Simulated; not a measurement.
## Run report: AlRu, geometry relaxation (part 1 of 2)

The run: geometry relaxation of AlRu (Pm-3m, 12 atoms in the cell). Method and program: DFT PBE, scalar-relativistic, plane waves, PAW, no spin polarisation.

The structure derives from a Materials Project entry. It belongs to a series of runs on one base structure; here: 0 of 6 Ru sites taken by Mn, cell and atoms relaxed. Figures and captions count atoms from 1; the log counts them from 0 in places.

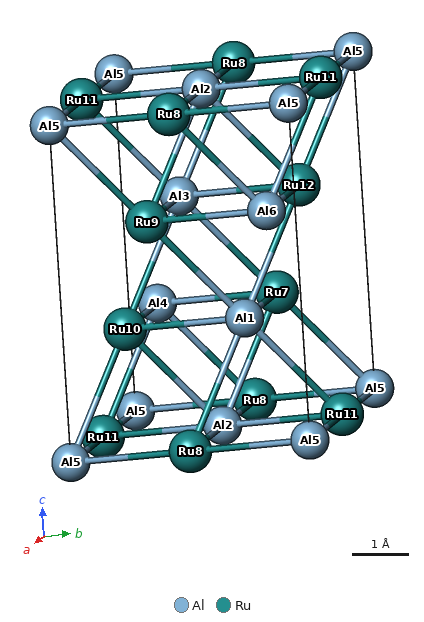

**Figure 1.** The structure as given in the input (ball-and-stick view of the cell of the calculation, seen slightly off an axis; atoms are numbered from 1 in the order of the input). An atom can appear more than once, as a periodic image. Near neighbours in the periodic cell (some may lie outside the picture): Al has 8 Ru at 2.60 Å; Ru has 8 Al at 2.60 Å.

**Input file**
```yaml
crystal:
  lattice:
    - [3.0041768543, -3.0041768543, -3.0041768543]
    - [3.0041768543, -3.0041768543, 3.0041768543]
    - [-3.0041768543, -6.0083537087, 0.0]
  atoms:
    - { symbol: Al, position: [0.6666666667, 0.6666666667, 0.3333333333] }
    - { symbol: Al, position: [0.5, 0.5, 1.0] }
    - { symbol: Al, position: [0.3333333333, 0.3333333333, 0.6666666667] }
    - { symbol: Al, position: [0.1666666667, 0.1666666667, 0.3333333333] }
    - { symbol: Al, position: [0.0, 0.0, 0.0] }
    - { symbol: Al, position: [0.8333333333, 0.8333333333, 0.6666666667] }
    - { symbol: Ru, position: [0.1666666667, 0.6666666667, 0.3333333333] }
    - { symbol: Ru, position: [0.0, 0.5, 0.0] }
    - { symbol: Ru, position: [0.8333333333, 0.3333333333, 0.6666666667] }
    - { symbol: Ru, position: [0.6666666667, 0.1666666667, 0.3333333333] }
    - { symbol: Ru, position: [0.5, 0.0, 1.0] }
    - { symbol: Ru, position: [0.3333333333, 0.8333333333, 0.6666666667] }
basis:
  ecutwfc: 420
kpoints:
  mp_grid: { grid: [8, 8, 6] }
hamiltonian:
  xc: pbe
scf:
  occupations: { method: gaussian, width: 0.1 }
output:
  forces: true
  stress: true
  eigenvalues: true
relax:
  adjacent_minimum: "off"
  f_tol: 0.015
  max_steps: 60
  cell: { stress_tol: 0.15 }
```

Run as:
```bash
dft run input.yaml --threads 2 --pin off --max-ram 5120MiB --backend cpu --events-out ev --progress --plain --runs-dir out
```

**The program's output**
```
Engine: dft, x86_64-unknown-linux-gnu
Pseudopotentials: kind: paw
Pseudopotential: Al, paw, valence charge 3, recommended cutoff 420 eV (normal), Al.paw
Pseudopotential: Ru, paw, valence charge 16, recommended cutoff 420 eV (normal), Ru.paw
Functional definition: PBE
  parameter kappa = 0.804
  parameter beta = 0.06672455060314922
  exchange = pbe_x(kappa = kappa, mu = beta*pi^2/3)
  correlation = pbe_c(beta = beta)
Crystal: 12 atoms, lattice volume = 162.678 Å³
Basis set: ecut = 420 eV, 3157 PW (Γ), exchange–correlation on 72×72×90 points (8 copies of the dense FFT grid, shifted against one another)
Bands: 69, of which v1, the nominal top of the filled ones, is band 57 counted from 1 (56 counted from 0)
Symmetry: 24 space group operations
Space group: Pm-3m (ITA 221), of the structure as read, at distance tolerance 5.5e-5 Å
k-points: 114 of 384
Non-local potential: Al, projectors of the file, l = 0: 2, l = 1: 2, l = 2: 1
Non-local potential: Ru, projectors of the file, l = 0: 3, l = 1: 2, l = 2: 2, l = 3: 1
PAW form: soft (Blöchl's): semilocal exchange-correlation on the pseudo side does not see the compensation charge
PAW one-centre angular grid: Al, 110 points (default); XC on 64 Gauss nodes
PAW one-centre angular grid: Ru, 590 points (default); XC on 64 Gauss nodes
Initial density: superposition of atomic densities (neutral atoms: chi_scale 0, normalization atom), corrected by the library's trained network
Initial wavefunctions: pseudopotential atomic-orbital guess
Functional: x = pbe(κ = 0.804, μ = 0.2195149727645171), c = pbe(β = 0.06672455060314922)
SCF iter   1: F=—  HF=-38504.827592 eV  |F-HF|=—  |Δ(HF+E_count)|=         —  Δρ=3.47e-3  dr2=2.23e-2  ethr=1.77e-3  ⟨swp⟩=7.0  Hψ=29654  notcnv=0  defer=56
preconditioner: auto → Kerker (q_TF=auto, 2.571 Å⁻¹)  [metal: Δε(μ)=0.005 eV  Ē_g=5.804 eV  σ=0.100 eV  W_gap=0.03  n_scr=46 (ndim 8)  ℏωp=23.7 eV  f_vac=0.000  D(μ)=10.32/eV (n_scr^D=102)]
SCF iter   2: F=—  HF=-38504.825069 eV  |F-HF|=—  |Δ(HF+E_count)|=   2.52e-3  Δρ=1.58e-3  dr2=4.50e-3  ethr=1.95e-5  ⟨swp⟩=2.4  Hψ=13412  notcnv=0  defer=77
SCF iter   3: F=—  HF=-38504.824361 eV  |F-HF|=—  |Δ(HF+E_count)|=   7.07e-4  Δρ=2.78e-4  dr2=7.71e-5  ethr=3.95e-6  ⟨swp⟩=2.0  Hψ=10993  notcnv=0  defer=77
SCF iter   4: F=—  HF=-38504.824611 eV  |F-HF|=—  |Δ(HF+E_count)|=   2.50e-4  Δρ=4.78e-5  dr2=5.59e-6  ethr=6.76e-8  ⟨swp⟩=2.4  Hψ=12814  notcnv=0  defer=77
SCF iter   5: F=—  HF=-38504.824610 eV  |F-HF|=—  |Δ(HF+E_count)|=   8.37e-7  Δρ=1.34e-5  dr2=2.90e-7  ethr=4.90e-9  ⟨swp⟩=2.1  Hψ=10849  notcnv=0  defer=77
SCF iter   6: F=-38504.824610 eV  HF=-38504.824610 eV  |F-HF|=1.12e-8  |Δ(HF+E_count)|=   7.36e-8  Δρ=4.14e-6  dr2=2.35e-8  ethr=8.77e-11  ⟨swp⟩=9.4  Hψ=29851  notcnv=0
SCF 1 converged in 6 iterations: F = -38504.824610 eV  dr2 = 2.35e-8
  greatest PAW one-centre occupation: 0.998 electrons in one spin orbital (limit 2), on the Ru atom at site 11 (counted from 0), in its partial waves of l = 0
relax step   1: F+E_penalty+E_count = -38504.82461022 eV  Δ(F+E_penalty+E_count) = +0.000e0 eV  max|allowed force component| = 9.640e-27 eV/Å  Δτ_max = 0.0000 Å  P = -0.062 GPa  Ω = 162.678 Å³  (6 SCF iters, dr2 threshold 1.00e-7 eV, accepted)
Crystal: 12 atoms, lattice volume = 162.611 Å³
Basis set: ecut = 420 eV, 3165 PW (Γ), exchange–correlation on 72×72×90 points (8 copies of the dense FFT grid, shifted against one another)
Initial density: handed on by an earlier stage of this run
Initial wavefunctions: those handed on with the density
iter 1 solved again at ethr=7.26e-8 eV; its pass at ethr=3.10e-3 eV (dr2=8.28e-5 eV) is discarded
SCF iter   1: F=—  HF=-38504.824508 eV  |F-HF|=—  |Δ(HF+E_count)|=         —  Δρ=2.42e-4  dr2=3.01e-5  ethr=7.26e-8  ⟨swp⟩=3.0  Hψ=33829  notcnv=0
preconditioner: auto → Kerker (q_TF=auto, 2.571 Å⁻¹)  [metal: Δε(μ)=0.003 eV  Ē_g=5.805 eV  σ=0.100 eV  W_gap=0.02  n_scr=46 (ndim 8)  ℏωp=23.7 eV  f_vac=0.000  D(μ)=10.30/eV (n_scr^D=102)]
SCF iter   2: F=—  HF=-38504.824771 eV  |F-HF|=—  |Δ(HF+E_count)|=   2.63e-4  Δρ=1.33e-4  dr2=1.03e-5  ethr=2.64e-8  ⟨swp⟩=1.0  Hψ=7866  notcnv=0
SCF iter   3: F=—  HF=-38504.824771 eV  |F-HF|=—  |Δ(HF+E_count)|=   4.05e-7  Δρ=1.40e-5  dr2=2.56e-7  ethr=9.04e-9  ⟨swp⟩=1.0  Hψ=7866  notcnv=0
iter 4 did not close the SCF: its close was put off for the readings that it lacked (scf_convergence_deferred on its scf_iter line)
SCF iter   4: F=-38504.824771 eV  HF=-38504.824771 eV  |F-HF|=8.19e-9  |Δ(HF+E_count)|=   3.54e-8  Δρ=3.47e-6  dr2=1.53e-8  ethr=2.25e-10  ⟨swp⟩=2.1  Hψ=11979  notcnv=0
iter 5 did not close the SCF: its close was put off for the readings that it lacked (scf_convergence_deferred on its scf_iter line)
SCF iter   5: F=-38504.824771 eV  HF=-38504.824771 eV  |F-HF|=1.02e-10  |Δ(HF+E_count)|=   4.19e-9  Δρ=5.11e-7  dr2=3.19e-10  ethr=1.34e-11  ⟨swp⟩=2.0  Hψ=13079  notcnv=0
SCF iter   6: F=-38504.824771 eV  HF=-38504.824771 eV  |F-HF|=7.28e-12  |Δ(HF+E_count)|=  1.46e-11  Δρ=1.14e-7  dr2=1.60e-11  ethr=1.00e-12  ⟨swp⟩=1.2  Hψ=16564  notcnv=0
SCF 2 converged in 6 iterations: F = -38504.824771 eV  dr2 = 1.60e-11
relax step   2: F+E_penalty+E_count = -38504.82477059 eV  Δ(F+E_penalty+E_count) = -1.604e-4 eV  max|allowed force component| = 4.015e-27 eV/Å  Δτ_max = 0.0000 Å  P = +0.021 GPa  Ω = 162.611 Å³  energy of the carried Pulay correction = +2.783e-5 eV  (6 SCF iters, dr2 threshold 1.52e-7 eV, accepted)
Initial wavefunctions: pseudopotential atomic-orbital guess (no wavefunctions were taken with the density)
iter 1 solved again at ethr=5.84e-8 eV; its pass at ethr=3.10e-3 eV (dr2=6.66e-5 eV) is discarded
SCF iter   1: F=—  HF=-38504.824489 eV  |F-HF|=—  |Δ(HF+E_count)|=         —  Δρ=5.38e-6  dr2=1.79e-8  ethr=5.84e-8  ⟨swp⟩=3.0  Hψ=51224  notcnv=0
SCF iter   2: F=—  HF=-38504.824751 eV  |F-HF|=—  |Δ(HF+E_count)|=   2.63e-4  Δρ=2.67e-6  dr2=3.30e-9  ethr=1.57e-11  ⟨swp⟩=3.1  Hψ=16981  notcnv=0
SCF iter   3: F=—  HF=-38504.824751 eV  |F-HF|=—  |Δ(HF+E_count)|=   1.83e-9  Δρ=1.58e-6  dr2=1.18e-9  ethr=2.89e-12  ⟨swp⟩=1.0  Hψ=7864  notcnv=0
iter 4 did not close the SCF: its close was put off for the readings that it lacked (scf_convergence_deferred on its scf_iter line)
SCF iter   4: F=-38504.824751 eV  HF=-38504.824751 eV  |F-HF|=0.00e0  |Δ(HF+E_count)|=   1.22e-9  Δρ=2.98e-7  dr2=9.76e-11  ethr=1.03e-12  ⟨swp⟩=2.2  Hψ=10512  notcnv=0
iter 5 did not close the SCF: its close was put off for the readings that it lacked (scf_convergence_deferred on its scf_iter line)
SCF iter   5: F=-38504.824751 eV  HF=-38504.824751 eV  |F-HF|=1.46e-11  |Δ(HF+E_count)|=  2.91e-11  Δρ=1.08e-7  dr2=1.75e-11  ethr=1.00e-12  ⟨swp⟩=1.0  Hψ=7864  notcnv=0
iter 6 did not close the SCF: its close was put off for the readings that it lacked (scf_convergence_deferred on its scf_iter line)
SCF iter   6: F=-38504.824751 eV  HF=-38504.824751 eV  |F-HF|=0.00e0  |Δ(HF+E_count)|=  2.18e-11  Δρ=4.03e-8  dr2=2.70e-12  ethr=1.00e-12  ⟨swp⟩=1.0  Hψ=7864  notcnv=0
iter 7 did not close the SCF: its close was put off for the readings that it lacked (scf_convergence_deferred on its scf_iter line)
SCF iter   7: F=-38504.824751 eV  HF=-38504.824751 eV  |F-HF|=2.18e-11  |Δ(HF+E_count)|=  2.18e-11  Δρ=1.84e-8  dr2=4.64e-13  ethr=1.00e-12  ⟨swp⟩=1.0  Hψ=7864  notcnv=0
SCF iter   8: F=-38504.824751 eV  HF=-38504.824751 eV  |F-HF|=7.28e-12  |Δ(HF+E_count)|=  1.46e-11  Δρ=3.67e-9  dr2=1.74e-14  ethr=1.00e-12  ⟨swp⟩=2.4  Hψ=17380  notcnv=0
SCF 3 converged in 8 iterations: F = -38504.824751 eV  dr2 = 1.74e-14
relax step   3: F+E_penalty+E_count = -38504.82475137 eV  Δ(F+E_penalty+E_count) = +1.922e-5 eV  max|allowed force component| = 3.240e-28 eV/Å  Δτ_max = 0.0000 Å  P = +0.021 GPa  Ω = 162.611 Å³  stress off target by 1.20e-1 GPa  SCF on the basis re-selected at this cell (its energy is not comparable with the rows above)  (8 SCF iters)
```

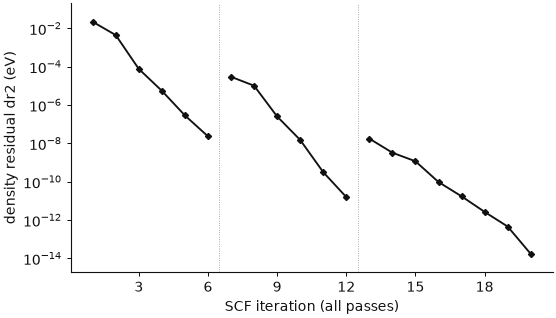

**Figure 2.** Convergence of the self-consistent field: density residual dr2 against the SCF iteration. The dotted lines part the SCF passes of the relaxation: geometry steps, rejected trials and re-solves on a re-selected basis. The passes take 6, 6 and 8 iterations.

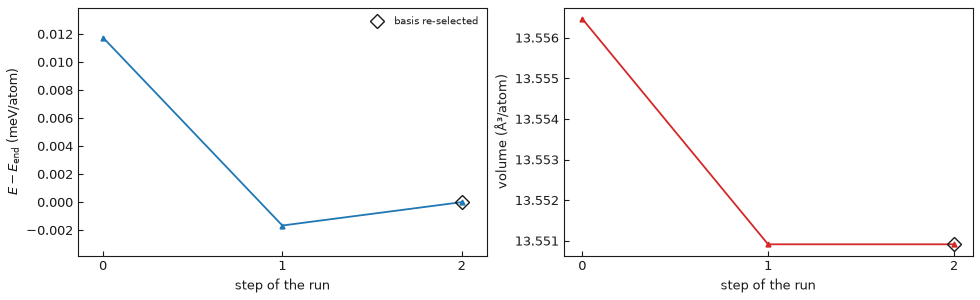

**Figure 3.** Progress of the relaxation, step by step (the first geometry is step 0 here and step 1 in the log). Over 1 geometry step the energy falls by next to nothing (0.0 meV per atom). All forces vanish by symmetry, so only the cell relaxes. The pressure goes from −0.06 to 0.02 GPa. The atoms keep their places relative to the cell (all moves are under 0.005 Å). A last SCF at the same geometry on a re-selected plane-wave basis shifts the energy by +0.0 meV per atom.

```
basis re-selected at this cell: Δ(F+E_penalty+E_count) = +1.922e-5 eV, ΔP = -0.000 GPa vs the last step (what re-selecting the basis moved, of the pressure what is left beyond the Pulay correction that the steps carried, after the strain that the cell walked since its last selection, with what the two solves' SCF thresholds leave and, on support functions, any second-order correction that the steps lacked; it is no measure of the basis error at this ecutwfc). This SCF's stress stands 1.20e-1 GPa from its target on what of the cell is left free (relax.cell.stress_tol is 1.50e-1 GPa) and its largest allowed force component is 3.24e-28 eV/Å (relax.f_tol is 1.50e-2 eV/Å): within both
SCF converged after 8 iterations
Free energy (F): -38504.824751 eV
Harris-Foulkes:  -38504.824751 eV  (|F-HF|=7.28e-12)
Internal energy: -38504.773227 eV  (E = F + TS)
E sigma→0 (E₀):  -38504.798989 eV
Entropy (-TS):   -0.051524 eV (-4.294 meV/atom)
Fermi energy:    15.883658 eV
--- Per-component energies (eV) ---
  E_band       = -743.222471
  E_kinetic    = 3255.861734
  E_local      = -10858.057251  (includes V_loc(G=0)·N_el)
  E_nonlocal   = 2127.304763
  E_hartree    = 3857.546270
  E_xc         = -1391.963093
  E_vxc        = -1622.507165  (∫ρ·V_xc dr)
  E_paw        = -23575.019014  (= ΣΔE_a)
  E_vpaw       = -1360.916086  (= ΣTr[D̂ρ^β])
  E_aug_tail   = -0.001017  (compensation charges beyond the density's cutoff)
  E_ewald      = -11920.445621
  E_smearing   = -0.051524  (= −TS)
  E_closure    = 0.000000  (closes the sum)
  Σ components = -38504.824751   (vs F -38504.824751, Δ=0.00e0)
--- Forces (eV/Å), atoms counted from 1 ---
  atom   1  Al     0.00000000     0.00000000     0.00000000
  atom   2  Al    -0.00000000    -0.00000000     0.00000000
  atom   3  Al     0.00000000    -0.00000000     0.00000000
  atom   4  Al     0.00000000     0.00000000     0.00000000
  atom   5  Al     0.00000000     0.00000000     0.00000000
  atom   6  Al    -0.00000000     0.00000000     0.00000000
  atom   7  Ru     0.00000000     0.00000000     0.00000000
  atom   8  Ru    -0.00000000     0.00000000     0.00000000
  atom   9  Ru     0.00000000    -0.00000000    -0.00000000
  atom  10  Ru     0.00000000    -0.00000000     0.00000000
  atom  11  Ru     0.00000000     0.00000000    -0.00000000
  atom  12  Ru    -0.00000000    -0.00000000     0.00000000
  max |Σ_I F_I| component: 4.29e-28 eV/Å
```

Cost: a run of the PBE cell relaxation behind this (12 atoms in its input) took 86 s on 2 threads of Intel Xeon Platinum 8488C (Sapphire Rapids), with a peak memory of 1.1 GiB. The host was shared with other jobs. The program was a development build.
